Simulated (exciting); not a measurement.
# Core excitons at the Ba L₃ edge of BaO

How far do the exchange and direct terms reshape the Ba L₃ edge of BaO?

Method: X-ray absorption, core-level Bethe-Salpeter equation, exchange and statically screened direct term, Tamm-Dancoff, all-electron LAPW+lo LDA, in exciting sodium.

The database entry behind the starting cell differs from later determinations by our own check (about 0.7 % short), so it need not match the best structure at ambient conditions.

### Step 1. Set-up

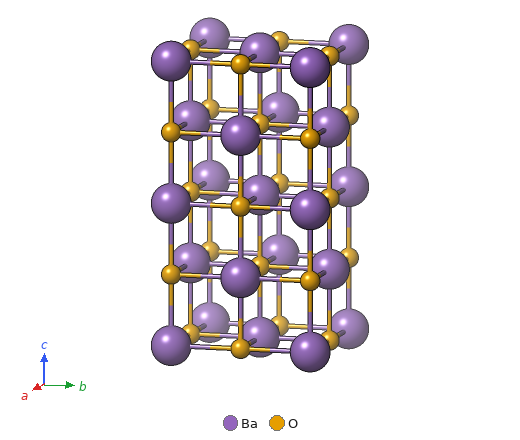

Start, viewed slightly off an axis; barium purple, oxygen orange. 1×1×2 cells are drawn. This picture shows the conventional cell, with its axes. Some periodic images of atoms are drawn too.

Coordinates:

```cif
data_structure
_symmetry_space_group_name_H-M 'P 1'
_symmetry_Int_Tables_number 1
_cell_length_a 3.8891
_cell_length_b 3.8891
_cell_length_c 3.8891
_cell_angle_alpha 60.000
_cell_angle_beta 60.000
_cell_angle_gamma 60.000
_cell_volume 41.59
loop_
_atom_site_label
_atom_site_type_symbol
_atom_site_fract_x
_atom_site_fract_y
_atom_site_fract_z
_atom_site_occupancy
Ba1 Ba 0.00000 0.00000 0.00000 1
O2 O 0.50000 0.50000 0.50000 1
```

Differences between curves are given as r.m.s. difference over r.m.s. height.

### Step 2. Ground state

The species files are the program's own, with muffin-tin radii set in the input.

Input file input.xml:

```
<input>
  <title>BaO</title>
  <structure speciespath="." autormt="false" epslat="1.0e-5">
    <crystal>
      <basevect>0.0000000000 5.1967468418 5.1967468418</basevect>
      <basevect>5.1967468418 0.0000000000 5.1967468418</basevect>
      <basevect>5.1967468418 5.1967468418 0.0000000000</basevect>
    </crystal>
    <species speciesfile="Ba.xml" rmt="2.464">
      <atom coord="0.0000000000 0.0000000000 0.0000000000"/>
    </species>
    <species speciesfile="O.xml" rmt="2.300">
      <atom coord="0.5000000000 0.5000000000 0.5000000000"/>
    </species>
  </structure>
  <groundstate do="fromscratch" xctype="LDA_PW" ngridk="4 4 4" rgkmax="7" gmaxvr="14" nempty="8" swidth="0.001" maxscl="100" epsengy="1e-5"/>
</input>
```

Command:

```
$ OMP_NUM_THREADS=1 mpirun -n 2 exciting
```

Output:

```text
EXCITING SODIUM started
********************************************************************************
* Ground-state run starting from atomic densities                              *
********************************************************************************
+ Starting initialization                                                      +
 Lattice vectors (cartesian) :
      0.0000000000      5.1967468418      5.1967468418
      5.1967468418      0.0000000000      5.1967468418
      5.1967468418      5.1967468418      0.0000000000
 Reciprocal lattice vectors (cartesian) :
     -0.6045306322      0.6045306322      0.6045306322
      0.6045306322     -0.6045306322      0.6045306322
      0.6045306322      0.6045306322     -0.6045306322
 Unit cell volume                           :     280.6885377356
 Brillouin zone volume                      :       0.8837204948
 Species :    1 (Ba)
     parameters loaded from                 :    Ba.xml
     name                                   :    barium
     nuclear charge                         :     -56.00000000
     electronic charge                      :      56.00000000
     atomic mass                            :  250331.80700000
     muffin-tin radius                      :       2.46400000
     # of radial points in muffin-tin       :     600
     atomic positions (lattice) :
       1 :   0.00000000  0.00000000  0.00000000
 Species :    2 (O)
     parameters loaded from                 :    O.xml
     name                                   :    oxygen
     nuclear charge                         :      -8.00000000
     electronic charge                      :       8.00000000
     atomic mass                            :   29165.12203000
     muffin-tin radius                      :       2.30000000
     # of radial points in muffin-tin       :     250
     atomic positions (lattice) :
       1 :   0.50000000  0.50000000  0.50000000
 Total number of atoms per unit cell        :       2
 Spin treatment                             :    spin-unpolarised
 Number of Bravais lattice symmetries       :      48
 Number of crystal symmetries               :      48
 k-point grid                               :       4    4    4
 Total number of k-points                   :       8
 k-point set is reduced with crystal symmetries
 R^MT_min * |G+k|_max (rgkmax)              :       7.00000000
 Species with R^MT_min                      :       2 (O)
 Maximum |G+k| for APW functions            :       3.04347826
 Maximum |G| for potential and density      :      14.00000000
 G-vector grid sizes                        :      36    36    36
 Total number of G-vectors                  :   13107
 Maximum angular momentum used for
     APW functions                          :       8
     computing H and O matrix elements      :       8
     potential and density                  :       8
     inner part of muffin-tin               :       2
 Total nuclear charge                       :     -64.00000000
 Total electronic charge                    :      64.00000000
 Total core charge                          :      38.00000000
 Total valence charge                       :      26.00000000
 Number of empty states                     :       8
 Total number of valence states             :      22
 Maximum Hamiltonian size                   :     163
 Maximum number of plane-waves              :     144
 Total number of local-orbitals             :      19
 Exchange-correlation type                  :       3
     Perdew-Wang, Phys. Rev. B 45, 13244 (1992)
 Smearing scheme                            :    Gaussian
 Smearing width                             :       0.00100000
 Using multisecant Broyden potential mixing
+ Ending initialization                                                        +
********************************************************************************
* Groundstate module started                                                   *
********************************************************************************
 Output level for this task is set to normal
+ Self-consistent loop started                                                 +
 Density and potential initialised from atomic data
+ SCF iteration number :    1                                                  +
 Total energy                               :     -8204.52110495
 _______________________________________________________________
 Fermi energy                               :         0.18524606
 Kinetic energy                             :      8757.52992544
 Coulomb energy                             :    -16761.52522190
 Exchange energy                            :      -194.52887327
 Correlation energy                         :        -5.99693521
 DOS at Fermi energy (states/Ha/cell)       :         0.00000000
 Electron charges :
     core                                   :        38.00000000
     core leakage                           :         0.00005911
     valence                                :        26.00000000
     interstitial                           :         2.05607438
     charge in muffin-tin spheres :
                  atom     1    Ba          :        52.75460294
                  atom     2     O          :         9.18932267
     total charge in muffin-tins            :        61.94392562
     total charge                           :        64.00000000
 Estimated fundamental gap                  :         0.18158620
        valence-band maximum at    7      0.5000  0.5000  0.0000
     conduction-band minimum at    7      0.5000  0.5000  0.0000
[... further iterations ...]
| Convergence targets achieved. Performing final SCF iteration                 +
 Total energy                               :     -8208.06749068
 _______________________________________________________________
 Fermi energy                               :         0.23856123
 Kinetic energy                             :      8753.70803680
 Coulomb energy                             :    -16761.57950079
 Exchange energy                            :      -194.21431534
 Correlation energy                         :        -5.98171134
 DOS at Fermi energy (states/Ha/cell)       :         0.00000000
 Electron charges :
     core                                   :        38.00000000
     core leakage                           :         0.00005811
     valence                                :        26.00000000
     interstitial                           :         2.43392750
     charge in muffin-tin spheres :
                  atom     1    Ba          :        52.98126586
                  atom     2     O          :         8.58480664
     total charge in muffin-tins            :        61.56607250
     total charge                           :        64.00000000
 Estimated fundamental gap                  :         0.06718483
        valence-band maximum at    7      0.5000  0.5000  0.0000
     conduction-band minimum at    7      0.5000  0.5000  0.0000
+ Self-consistent loop stopped                                                 +
 STATE.OUT is written
********************************************************************************
* Groundstate module stopped                                                   *
********************************************************************************
 Total time spent (seconds)                 :        19.28
- CAUTION! Warnings have been written in file WARNING.OUT !                    -
| EXCITING SODIUM stopped                                                      =
```

Run time: 21 s. Hardware: 2 MPI ranks of Arm Neoverse V1, shared host.

The warnings file holds hints only, no warning.

The mesh shows a gap of 1.83 eV. Core levels (Dirac, from the valence top):

```tsv
atom	level	energy (eV)
Ba	2p3/2	-5149.2
Ba	3s1/2	-1231.7
Ba	3p1/2	-1089.4
Ba	3p3/2	-1015.7
Ba	3d3/2	-765.1
Ba	3d5/2	-749.4
Ba	4s1/2	-234.5
Ba	4p1/2	-182.8
Ba	4p3/2	-167.3
O	1s1/2	-499.7
```

### Step 3. A richer basis for the empty states

Each species file gets more local orbitals, built from u and its energy derivative at 0.15 Ha and u at 0.9 Ha.

input.xml is that of step 2.

Input file SPECIES.xml, added lines:

```
<lo l="L">  <!-- L = 0, 1, 2, and 3 from Cs on -->
  <wf matchingOrder="0" trialEnergy="0.1500" searchE="false"/>
  <wf matchingOrder="1" trialEnergy="0.1500" searchE="false"/>
  <wf matchingOrder="0" trialEnergy="0.9000" searchE="false"/>
</lo>
```

Command:

```
$ OMP_NUM_THREADS=1 mpirun -n 2 exciting
```

Output:

```text
EXCITING SODIUM started
********************************************************************************
* Ground-state run starting from atomic densities                              *
********************************************************************************
+ Starting initialization                                                      +
[... lattice and species ...]
 Spin treatment                             :    spin-unpolarised
 Number of Bravais lattice symmetries       :      48
[...]
+ Self-consistent loop stopped                                                 +
 STATE.OUT is written
********************************************************************************
* Groundstate module stopped                                                   *
********************************************************************************
 Total time spent (seconds)                 :        15.39
- CAUTION! Warnings have been written in file WARNING.OUT !                    -
| EXCITING SODIUM stopped                                                      =
[key lines of the parts left out:]
Total energy                               :     -8208.06913094
Fermi energy                               :         0.23936941
```

It took 16 s on 2 MPI ranks.

Against the first ground state the total energy moves by -22 meV an atom and the gap by -0.01 eV.

[end of part 1 of 3]

[Banner, clock and machine lines of the logs are left out without a mark of their own.]

[Logs are printed without paths, hosts, clocks, repeated set-up lines and the standing remarks that a program may print on its own settings, such as how far it seeks lower states.]

[Hosts, paths, dates, database ids (printed as entryN), source tags and the programs' standing remarks are cut or masked in the printed files.]
